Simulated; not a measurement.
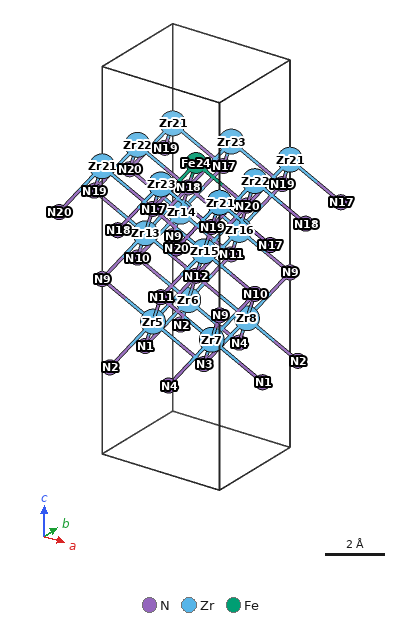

**Figure 1.** The structure as given in the input (ball-and-stick view of the cell of the calculation, with the vacuum cut short, seen slightly off an axis; bonded neighbours outside the cell are drawn too; atoms are numbered from 1 in the order of the input). An atom can appear more than once, as a periodic image.

## Geometry relaxation, with input and output: Zr11FeN12 (part 1 of 3)

The run: geometry relaxation of Zr11FeN12 (slab, 24 atoms in the cell). Method and program: DFT PBE, scalar-relativistic, plane waves, PAW, spin-polarised.

The structure derives from an entry of the Crystallography Open Database. The input holds or restrains some coordinates. Forces given for the steps count only the free coordinates. It belongs to a series of runs on one base structure; here: Fe in place of Zr, atoms relaxed. Figures and captions count atoms from 1; the log counts them from 0 in places.

### The program's output
```
Engine: dft, aarch64-unknown-linux-gnu
Pseudopotentials: kind: paw
Pseudopotential: N, paw, valence charge 5, recommended cutoff 420 eV (normal), N.paw
Pseudopotential: Zr, paw, valence charge 12, recommended cutoff 420 eV (normal), Zr.paw
Pseudopotential: Fe, paw, valence charge 16, recommended cutoff 420 eV (normal), Fe.paw
Functional definition: PBE
  parameter kappa = 0.804
  parameter beta = 0.06672455060314922
  exchange = pbe_x(kappa = kappa, mu = beta*pi^2/3)
  correlation = pbe_c(beta = beta)
Crystal: 24 atoms, lattice volume = 852.908 Å³
Basis set: ecut = 420 eV, 16711 PW (Γ), exchange–correlation on 90×90×320 points (8 copies of the dense FFT grid, shifted against one another)
Bands: 130, of which v1, the nominal top of the filled ones, is band 104 counted from 1 (103 counted from 0)
Symmetry: 6 space group operations
k-points: 7 of 36 (time reversal used)
Non-local potential: N, projectors of the file, l = 0: 2, l = 1: 2, l = 2: 1
Non-local potential: Zr, projectors of the file, l = 0: 3, l = 1: 2, l = 2: 2, l = 3: 2
Non-local potential: Fe, projectors of the file, l = 0: 3, l = 1: 2, l = 2: 3, l = 3: 1
PAW form: soft (Blöchl's): semilocal exchange-correlation on the pseudo side does not see the compensation charge
PAW one-centre angular grid: N, 110 points (default); XC on 64 Gauss nodes
PAW one-centre angular grid: Zr, 590 points (default); XC on 64 Gauss nodes
PAW one-centre angular grid: Fe, 590 points (default); XC on 64 Gauss nodes
Initial density: superposition of atomic densities (neutral atoms: chi_scale 0, normalization atom)
Starting moments: Σ|m| = 4 μB on 1 of 24 sites
Initial wavefunctions: pseudopotential atomic-orbital guess
Functional: x = pbe(κ = 0.804, μ = 0.2195149727645171), c = pbe(β = 0.06672455060314922)
SCF iter   1: F=—  HF=-55163.633427 eV  |F-HF|=—  |Δ(HF+E_count)|=         —  Δρ=4.97e-2 (↑4.95e-2 ↓4.97e-2)  dr2=3.56e2  dr2_m=7.04e-2  M=3.721 μB ∫|m|=4.459 μB  β_m=1.00  ethr=3.10e-3  p=-0.000 e·Å  D=-1.10e-7 V/Å  ΔV_dip=0.00 eV  dr2_dipole=1.29e2  V_vac-E_F(+/−)=7.62/7.62 eV  ⟨swp⟩=8.9  Hψ=8914  notcnv=0  defer=28
Mixer restart at iter 1: flushing history
efield: sawtooth ramp at fractional position 0.9800 (placed from the atoms, in the widest stretch of the axis that holds none; the zero of the levels goes with the place), width 0.0400; the density the first Hamiltonian is built on has a dipole p = -0.000 e·Å; the dipole correction subtracts the counter field D = -1.10e-7 V/Å, which shifts the + side's vacuum level by +0.00 eV against the − side's; the planar-averaged density in the ramp window peaks in size at 2.6e-6 e/Å³
preconditioner: auto → LDOS  [metal: Δε(μ)=0.014 eV  Ē_g=9.440 eV  σ=0.050 eV  W_gap=0.16  n_scr=136 (ndim 8)  ℏωp=13.5 eV  f_vac=0.563  D(μ)=14.87/eV (n_scr^D=78)]
spin=Collinear: LDOS preconditioning applied to the charge; magnetization (m = ρ↑ − ρ↓) channel mixes plain (no charge-response kernel on spin).
SCF iter   2: F=—  HF=-55140.497161 eV  |F-HF|=—  |Δ(HF+E_count)|=    2.31e1  Δρ=2.84e-2 (↑2.84e-2 ↓2.66e-2)  dr2=1.51e2  dr2_m=3.78e-2  M=3.684 μB ∫|m|=4.635 μB  β_m=0.48  ethr=3.10e-3  p=0.320 e·Å  D=6.79e-2 V/Å  ΔV_dip=-1.60 eV  dr2_dipole=6.07e1  V_vac-E_F(+/−)=6.19/7.79 eV  ⟨swp⟩=3.1  Hψ=3149  notcnv=0  defer=255
density mixer auto → msr1: a metal under ldos (density of states about μ 1.02 of a free-electron gas's, 136 screened modes)
SCF iter   3: F=—  HF=-55131.378235 eV  |F-HF|=—  |Δ(HF+E_count)|=    9.12e0  Δρ=1.89e-2 (↑1.83e-2 ↓1.89e-2)  dr2=9.60e1  dr2_m=3.39e-1  M=2.643 μB ∫|m|=4.653 μB  β_m=0.52  ethr=3.10e-3  p=0.996 e·Å  D=2.11e-1 V/Å  ΔV_dip=-4.99 eV  dr2_dipole=4.53e1  V_vac-E_F(+/−)=3.44/8.43 eV  ⟨swp⟩=4.9  Hψ=4620  notcnv=0  defer=259
SCF iter   4: F=—  HF=-55130.290229 eV  |F-HF|=—  |Δ(HF+E_count)|=    1.09e0  Δρ=7.83e-3 (↑7.83e-3 ↓7.77e-3)  dr2=2.09e0  dr2_m=2.15e-1  M=2.039 μB ∫|m|=4.820 μB  β_m=0.62  ethr=3.10e-3  p=0.821 e·Å  D=1.74e-1 V/Å  ΔV_dip=-4.11 eV  dr2_dipole=2.74e-1  V_vac-E_F(+/−)=4.27/8.38 eV  ⟨swp⟩=2.7  Hψ=2236  notcnv=0  defer=239
SCF iter   5: F=—  HF=-55130.482249 eV  |F-HF|=—  |Δ(HF+E_count)|=   1.92e-1  Δρ=5.24e-3 (↑5.24e-3 ↓3.95e-3)  dr2=4.49e-1  dr2_m=1.03e-1  M=1.540 μB ∫|m|=5.075 μB  β_m=0.65  ethr=1.01e-3  p=0.762 e·Å  D=1.62e-1 V/Å  ΔV_dip=-3.81 eV  dr2_dipole=2.45e-2  V_vac-E_F(+/−)=4.46/8.27 eV  ⟨swp⟩=2.4  Hψ=2530  notcnv=0  defer=239
SCF iter   6: F=—  HF=-55130.566844 eV  |F-HF|=—  |Δ(HF+E_count)|=   8.46e-2  Δρ=3.28e-3 (↑2.81e-3 ↓3.28e-3)  dr2=5.89e-1  dr2_m=3.62e-2  M=0.876 μB ∫|m|=5.516 μB  β_m=0.72  ethr=2.16e-4  p=0.773 e·Å  D=1.64e-1 V/Å  ΔV_dip=-3.87 eV  dr2_dipole=1.73e-1  V_vac-E_F(+/−)=4.37/8.23 eV  ⟨swp⟩=2.6  Hψ=3113  notcnv=0  defer=241
SCF iter   7: F=—  HF=-55130.622296 eV  |F-HF|=—  |Δ(HF+E_count)|=         —  Δρ=3.15e-3 (↑3.15e-3 ↓1.57e-3)  dr2=8.87e-1  dr2_m=1.96e-2  M=0.371 μB ∫|m|=6.062 μB  β_m=0.72  ethr=2.16e-4  p=0.788 e·Å  D=1.67e-1 V/Å  ΔV_dip=-3.94 eV  dr2_dipole=3.95e-1  V_vac-E_F(+/−)=4.26/8.20 eV  ⟨swp⟩=2.9  Hψ=2303  notcnv=0  defer=253
SCF iter   8: F=—  HF=-55130.635401 eV  |F-HF|=—  |Δ(HF+E_count)|=   1.31e-2  Δρ=2.09e-3 (↑2.09e-3 ↓1.07e-3)  dr2=6.10e-1  dr2_m=6.37e-3  M=0.188 μB ∫|m|=6.370 μB  β_m=0.86  ethr=2.16e-4  p=0.785 e·Å  D=1.67e-1 V/Å  ΔV_dip=-3.93 eV  dr2_dipole=2.55e-1  V_vac-E_F(+/−)=4.23/8.16 eV  ⟨swp⟩=2.3  Hψ=2147  notcnv=0  defer=259
SCF iter   9: F=—  HF=-55130.638782 eV  |F-HF|=—  |Δ(HF+E_count)|=   3.38e-3  Δρ=1.46e-3 (↑1.46e-3 ↓8.36e-4)  dr2=3.09e-1  dr2_m=1.87e-3  M=0.106 μB ∫|m|=6.556 μB  β_m=0.78  ethr=2.16e-4  p=0.780 e·Å  D=1.66e-1 V/Å  ΔV_dip=-3.91 eV  dr2_dipole=1.29e-1  V_vac-E_F(+/−)=4.21/8.12 eV  ⟨swp⟩=2.0  Hψ=2046  notcnv=0  defer=259
SCF iter  10: F=—  HF=-55130.634211 eV  |F-HF|=—  |Δ(HF+E_count)|=   4.57e-3  Δρ=8.15e-4 (↑7.62e-4 ↓8.15e-4)  dr2=7.01e-2  dr2_m=6.66e-4  M=0.085 μB ∫|m|=6.670 μB  β_m=0.89  ethr=1.48e-4  p=0.773 e·Å  D=1.64e-1 V/Å  ΔV_dip=-3.87 eV  dr2_dipole=1.72e-2  V_vac-E_F(+/−)=4.23/8.10 eV  ⟨swp⟩=2.0  Hψ=2139  notcnv=0  defer=259
SCF iter  11: F=—  HF=-55130.636606 eV  |F-HF|=—  |Δ(HF+E_count)|=         —  Δρ=8.51e-4 (↑8.51e-4 ↓8.03e-4)  dr2=2.05e-2  dr2_m=4.72e-3  M=0.188 μB ∫|m|=6.599 μB  β_m=0.89  ethr=3.37e-5  p=0.764 e·Å  D=1.62e-1 V/Å  ΔV_dip=-3.83 eV  dr2_dipole=7.87e-3  V_vac-E_F(+/−)=4.27/8.10 eV  ⟨swp⟩=1.6  Hψ=2191  notcnv=0  defer=259
SCF iter  12: F=—  HF=-55130.635835 eV  |F-HF|=—  |Δ(HF+E_count)|=   7.71e-4  Δρ=5.83e-4 (↑4.93e-4 ↓5.83e-4)  dr2=8.27e-3  dr2_m=7.18e-4  M=0.198 μB ∫|m|=6.503 μB  β_m=0.78  ethr=9.85e-6  p=0.766 e·Å  D=1.62e-1 V/Å  ΔV_dip=-3.83 eV  dr2_dipole=9.74e-4  V_vac-E_F(+/−)=4.28/8.11 eV  ⟨swp⟩=2.1  Hψ=2966  notcnv=0  defer=259
SCF iter  13: F=—  HF=-55130.636449 eV  |F-HF|=—  |Δ(HF+E_count)|=   6.14e-4  Δρ=3.45e-4 (↑3.45e-4 ↓2.52e-4)  dr2=5.55e-3  dr2_m=4.60e-4  M=0.206 μB ∫|m|=6.520 μB  β_m=0.89  ethr=3.98e-6  p=0.767 e·Å  D=1.63e-1 V/Å  ΔV_dip=-3.84 eV  dr2_dipole=2.04e-3  V_vac-E_F(+/−)=4.27/8.11 eV  ⟨swp⟩=2.9  Hψ=3514  notcnv=0  defer=258
SCF iter  14: F=—  HF=-55130.637092 eV  |F-HF|=—  |Δ(HF+E_count)|=   6.43e-4  Δρ=2.92e-4 (↑2.92e-4 ↓1.01e-4)  dr2=6.92e-3  dr2_m=1.92e-4  M=0.196 μB ∫|m|=6.535 μB  β_m=0.93  ethr=2.67e-6  p=0.768 e·Å  D=1.63e-1 V/Å  ΔV_dip=-3.85 eV  dr2_dipole=2.84e-3  V_vac-E_F(+/−)=4.26/8.11 eV  ⟨swp⟩=2.4  Hψ=2404  notcnv=0  defer=258
SCF iter  15: F=—  HF=-55130.637263 eV  |F-HF|=—  |Δ(HF+E_count)|=   1.71e-4  Δρ=1.74e-4 (↑1.74e-4 ↓1.21e-4)  dr2=4.73e-3  dr2_m=7.41e-5  M=0.194 μB ∫|m|=6.545 μB  β_m=0.90  ethr=2.67e-6  p=0.770 e·Å  D=1.63e-1 V/Å  ΔV_dip=-3.86 eV  dr2_dipole=2.02e-3  V_vac-E_F(+/−)=4.26/8.11 eV  ⟨swp⟩=2.0  Hψ=2399  notcnv=0  defer=258
SCF iter  16: F=—  HF=-55130.637230 eV  |F-HF|=—  |Δ(HF+E_count)|=   3.25e-5  Δρ=1.14e-4 (↑6.69e-5 ↓1.14e-4)  dr2=4.41e-4  dr2_m=4.05e-5  M=0.189 μB ∫|m|=6.546 μB  β_m=0.83  ethr=2.27e-6  p=0.772 e·Å  D=1.64e-1 V/Å  ΔV_dip=-3.86 eV  dr2_dipole=1.50e-4  V_vac-E_F(+/−)=4.25/8.12 eV  ⟨swp⟩=1.9  Hψ=2031  notcnv=0  defer=258
SCF iter  17: F=—  HF=-55130.637247 eV  |F-HF|=—  |Δ(HF+E_count)|=   1.71e-5  Δρ=4.47e-5 (↑4.44e-5 ↓4.47e-5)  dr2=3.07e-4  dr2_m=8.88e-6  M=0.182 μB ∫|m|=6.560 μB  β_m=0.85  ethr=2.12e-7  p=0.772 e·Å  D=1.64e-1 V/Å  ΔV_dip=-3.87 eV  dr2_dipole=1.31e-4  V_vac-E_F(+/−)=4.25/8.12 eV  ⟨swp⟩=2.5  Hψ=2707  notcnv=0  defer=258
SCF iter  18: F=—  HF=-55130.637256 eV  |F-HF|=—  |Δ(HF+E_count)|=   8.15e-6  Δρ=3.01e-5 (↑2.39e-5 ↓3.01e-5)  dr2=5.30e-5  dr2_m=3.55e-6  M=0.176 μB ∫|m|=6.572 μB  β_m=0.91  ethr=1.48e-7  p=0.773 e·Å  D=1.64e-1 V/Å  ΔV_dip=-3.87 eV  dr2_dipole=2.19e-5  V_vac-E_F(+/−)=4.25/8.12 eV  ⟨swp⟩=2.0  Hψ=2045  notcnv=0  defer=258
SCF iter  19: F=-55130.637217 eV  HF=-55130.637263 eV  |F-HF|=4.57e-5  |Δ(HF+E_count)|=   7.52e-6  Δρ=2.15e-5 (↑2.15e-5 ↓2.02e-5)  dr2=3.67e-5  dr2_m=1.41e-6  M=0.170 μB ∫|m|=6.583 μB  ethr=1.92e-8  p=0.773 e·Å  D=1.64e-1 V/Å  ΔV_dip=-3.87 eV  dr2_dipole=1.24e-5  V_vac-E_F(+/−)=4.25/8.12 eV  ⟨swp⟩=22.6  Hψ=12334  notcnv=0
SCF 1 converged in 19 iterations: F = -55130.637217 eV  dr2 = 3.67e-5
  greatest PAW one-centre occupation: 1.003 electrons in one spin orbital (limit 2), on the Fe atom at site 23 (counted from 0), in its partial waves of l = 1
relax step   1: F+E_penalty+E_count = -55130.63721739 eV  Δ(F+E_penalty+E_count) = +0.000e0 eV  max|allowed force component| = 1.596e0 eV/Å  Δτ_max = 0.0000 Å  (19 SCF iters, dr2 threshold 4.00e-5 eV, accepted)
Initial density: handed on by an earlier stage of this run
Starting moments: Σ|m| = 4 μB on 1 of 24 sites; this step starts from the density that it was given
Initial wavefunctions: those handed on with the density
iter 1 solved again at ethr=2.21e-4 eV; its pass at ethr=3.10e-3 eV (dr2=4.60e-1 eV) is discarded
SCF iter   1: F=—  HF=-55130.912966 eV  |F-HF|=—  |Δ(HF+E_count)|=         —  Δρ=7.84e-3 (↑7.84e-3 ↓7.69e-3)  dr2=4.71e-1  dr2_m=3.93e-1  M=0.047 μB ∫|m|=6.235 μB  β_m=0.40  ethr=2.21e-4  p=0.773 e·Å  D=1.64e-1 V/Å  ΔV_dip=-3.87 eV  dr2_dipole=1.79e-4  V_vac-E_F(+/−)=4.23/8.10 eV  ⟨swp⟩=2.1  Hψ=7159  notcnv=0  defer=249
efield: sawtooth ramp at fractional position 0.9800 (handed on by an earlier solve), width 0.0400; the density the first Hamiltonian is built on has a dipole p = 0.773 e·Å; the dipole correction subtracts the counter field D = 1.64e-1 V/Å, which shifts the + side's vacuum level by -3.87 eV against the − side's; the planar-averaged density in the ramp window peaks in size at 1.5e-6 e/Å³
preconditioner: auto → LDOS  [metal: Δε(μ)=0.016 eV  Ē_g=7.513 eV  σ=0.050 eV  W_gap=0.17  n_scr=136 (ndim 8)  ℏωp=13.5 eV  f_vac=0.579  D(μ)=21.50/eV (n_scr^D=136)]
spin=Collinear: LDOS preconditioning applied to the charge; magnetization (m = ρ↑ − ρ↓) channel mixes plain (no charge-response kernel on spin).
SCF iter   2: F=—  HF=-55130.978902 eV  |F-HF|=—  |Δ(HF+E_count)|=   6.59e-2  Δρ=5.16e-3 (↑5.16e-3 ↓4.92e-3)  dr2=1.67e-1  dr2_m=1.67e-1  M=0.053 μB ∫|m|=6.194 μB  β_m=0.56  ethr=2.21e-4  p=0.785 e·Å  D=1.67e-1 V/Å  ΔV_dip=-3.93 eV  dr2_dipole=4.14e-3  V_vac-E_F(+/−)=4.18/8.11 eV  ⟨swp⟩=2.1  Hψ=2248  notcnv=0  defer=252
density mixer auto → msr1: a metal under ldos (density of states about μ 1.65 of a free-electron gas's, 136 screened modes)
SCF iter   3: F=—  HF=-55131.034755 eV  |F-HF|=—  |Δ(HF+E_count)|=   5.59e-2  Δρ=1.14e-3 (↑9.85e-4 ↓1.14e-3)  dr2=2.72e-2  dr2_m=7.40e-3  M=0.058 μB ∫|m|=6.100 μB  β_m=0.78  ethr=8.03e-5  p=0.799 e·Å  D=1.70e-1 V/Å  ΔV_dip=-4.00 eV  dr2_dipole=9.37e-3  V_vac-E_F(+/−)=4.13/8.13 eV  ⟨swp⟩=2.1  Hψ=3392  notcnv=0  defer=253
SCF iter   4: F=—  HF=-55131.038221 eV  |F-HF|=—  |Δ(HF+E_count)|=   3.47e-3  Δρ=7.04e-4 (↑7.04e-4 ↓3.80e-4)  dr2=2.04e-2  dr2_m=1.18e-3  M=0.060 μB ∫|m|=6.050 μB  β_m=0.77  ethr=1.31e-5  p=0.796 e·Å  D=1.69e-1 V/Å  ΔV_dip=-3.99 eV  dr2_dipole=6.91e-3  V_vac-E_F(+/−)=4.15/8.14 eV  ⟨swp⟩=2.5  Hψ=3094  notcnv=0  defer=253
SCF iter   5: F=—  HF=-55131.037528 eV  |F-HF|=—  |Δ(HF+E_count)|=   6.94e-4  Δρ=4.28e-4 (↑3.44e-4 ↓4.28e-4)  dr2=6.65e-3  dr2_m=1.31e-4  M=0.062 μB ∫|m|=6.017 μB  β_m=0.68  ethr=9.81e-6  p=0.793 e·Å  D=1.68e-1 V/Å  ΔV_dip=-3.97 eV  dr2_dipole=1.31e-3  V_vac-E_F(+/−)=4.17/8.14 eV  ⟨swp⟩=2.1  Hψ=3325  notcnv=0  defer=253
SCF iter   6: F=—  HF=-55131.037187 eV  |F-HF|=—  |Δ(HF+E_count)|=   3.40e-4  Δρ=2.33e-4 (↑1.80e-4 ↓2.33e-4)  dr2=1.21e-3  dr2_m=6.43e-5  M=0.063 μB ∫|m|=6.012 μB  β_m=0.62  ethr=3.20e-6  p=0.791 e·Å  D=1.68e-1 V/Å  ΔV_dip=-3.96 eV  dr2_dipole=1.35e-4  V_vac-E_F(+/−)=4.17/8.14 eV  ⟨swp⟩=3.0  Hψ=3517  notcnv=0  defer=255
SCF iter   7: F=—  HF=-55131.037236 eV  |F-HF|=—  |Δ(HF+E_count)|=   4.81e-5  Δρ=9.49e-5 (↑8.20e-5 ↓9.49e-5)  dr2=1.11e-4  dr2_m=4.20e-5  M=0.064 μB ∫|m|=6.010 μB  β_m=0.66  ethr=5.81e-7  p=0.791 e·Å  D=1.68e-1 V/Å  ΔV_dip=-3.96 eV  dr2_dipole=6.94e-6  V_vac-E_F(+/−)=4.18/8.13 eV  ⟨swp⟩=2.5  Hψ=3314  notcnv=0  defer=255
SCF iter   8: F=—  HF=-55131.037250 eV  |F-HF|=—  |Δ(HF+E_count)|=   1.46e-5  Δρ=4.31e-5 (↑4.31e-5 ↓3.60e-5)  dr2=1.10e-5  dr2_m=9.34e-6  M=0.064 μB ∫|m|=6.011 μB  β_m=0.80  ethr=5.32e-8  p=0.791 e·Å  D=1.68e-1 V/Å  ΔV_dip=-3.96 eV  dr2_dipole=3.70e-8  V_vac-E_F(+/−)=4.17/8.13 eV  ⟨swp⟩=3.1  Hψ=3096  notcnv=0  defer=255
SCF iter   9: F=-55131.037243 eV  HF=-55131.037259 eV  |F-HF|=1.61e-5  |Δ(HF+E_count)|=   8.44e-6  Δρ=3.11e-5 (↑1.77e-5 ↓3.11e-5)  dr2=1.91e-5  dr2_m=1.90e-6  M=0.064 μB ∫|m|=6.009 μB  ethr=5.28e-9  p=0.791 e·Å  D=1.68e-1 V/Å  ΔV_dip=-3.96 eV  dr2_dipole=5.46e-7  V_vac-E_F(+/−)=4.17/8.13 eV  ⟨swp⟩=17.1  Hψ=9735  notcnv=0
SCF 2 converged in 9 iterations: F = -55131.037243 eV  dr2 = 1.91e-5
[... from here on the iterations of each SCF are left out, up to the last one ...]
relax step   2: F+E_penalty+E_count = -55131.03724251 eV  Δ(F+E_penalty+E_count) = -4.000e-1 eV  max|allowed force component| = 9.490e-1 eV/Å  Δτ_max = 0.1977 Å  (9 SCF iters, dr2 threshold 1.00e-4 eV, accepted)
[... from here on the SCF iterations and repeated set-up lines of each step are left out, up to the last step ...]
SCF 3 converged in 10 iterations: F = -55131.198612 eV  dr2 = 1.22e-5
relax step   3: F+E_penalty+E_count = -55131.19861193 eV  Δ(F+E_penalty+E_count) = -1.614e-1 eV  max|allowed force component| = 2.916e-1 eV/Å  Δτ_max = 0.1770 Å  (10 SCF iters, dr2 threshold 5.63e-5 eV, accepted)
SCF 4 converged in 83 iterations: F = -55131.245030 eV  dr2 = 2.87e-7
relax step   4: F+E_penalty+E_count = -55131.24502983 eV  Δ(F+E_penalty+E_count) = -4.642e-2 eV  max|allowed force component| = 2.027e-1 eV/Å  Δτ_max = 0.0705 Å  (83 SCF iters, dr2 threshold 8.03e-6 eV, accepted)
SCF 5 converged in 9 iterations: F = -55131.252796 eV  dr2 = 6.87e-7
relax step   5: F+E_penalty+E_count = -55131.25279589 eV  Δ(F+E_penalty+E_count) = -7.766e-3 eV  max|allowed force component| = 1.526e-1 eV/Å  Δτ_max = 0.0585 Å  (9 SCF iters, dr2 threshold 3.88e-6 eV, accepted)
SCF 6 converged in 8 iterations: F = -55131.256236 eV  dr2 = 1.60e-6
relax step   6: F+E_penalty+E_count = -55131.25623579 eV  Δ(F+E_penalty+E_count) = -3.440e-3 eV  max|allowed force component| = 3.261e-2 eV/Å  Δτ_max = 0.0164 Å  (8 SCF iters, dr2 threshold 1.12e-5 eV, accepted)
iter 1 solved again at ethr=5.68e-11 eV; its pass at ethr=3.10e-3 eV (dr2=1.18e-7 eV) is discarded
```

Time and hardware: the PBE relaxation behind this (24 atoms in its input) took 20 min of wall time on 4 threads of Arm Neoverse V2, with a peak memory of 4.5 GiB. Command: `dft run input.yaml --threads 4 --pin off --max-ram 8847MiB --backend cpu --events-out ev --progress --plain --runs-dir out`. The host was shared, and the program was a development build.
